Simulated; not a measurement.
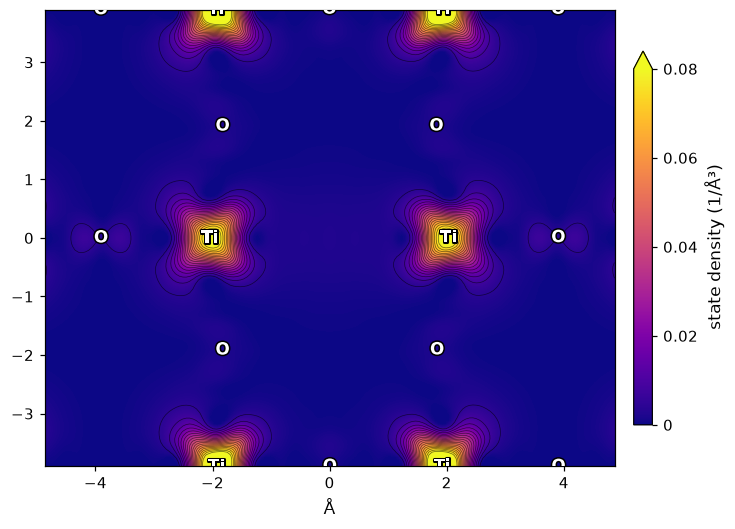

Figure. An oxygen vacancy in SrTiO3 (40-site supercell, relaxed). Density of the Kohn–Sham states between −0.25 and +0.25 eV from the Fermi level, scaled to one electron: a map on a plane through the defect site (centre) and two of its neighbours; periodic copies of the defect may show near the edges.

Host space group Pm-3m; k mesh 2×2×2, Gaussian smearing of 0.05 eV; spin-polarised. Periodic copies of the defect are only 7.8 Å apart, so its states may overlap. The defect started at one place with small seeded moments; other sites and spin states weren't tried.

All numbers below come from DFT PBE, scalar-relativistic, plane waves, PAW.

In a PAW calculation such maps are meaningful between the atoms, not at the nuclei.

### Is this a localised defect state, and where does it sit?

The summed density of these states is spread over much of the cell: about 30 % lies on the 14 atoms within 2.9 Å of the site, out of 39.
- Shares are sums over atomic cells sized by the Bader volumes.
- Semilocal functionals often fail to trap an extra electron as a polaron in such oxides.
- Projected on a minimal set of atomic orbitals, a measure other than the cells, its character is Ti 3d (95 %).
- The window holds 3.1 one-electron states a cell.
- The perfect supercell's gap on this k mesh is 1.9 eV (semilocal functionals narrow gaps, and a coarse mesh can miss the band edges).
- The defect cell has no gap at its Fermi level, and these states belong to a host band.

Run times: 4 timed runs behind this (inputs of 39 to 40 atoms) needed 7.2 s to 7.9 min of wall time each, on 4 threads of Arm Neoverse V1. Launch command: `dft run input.yaml --threads 4 --pin off --max-ram 10240MiB --backend cpu --events-out ev --progress --plain --runs-dir out`. The machines were shared, so the times are rough. The program was a development build.
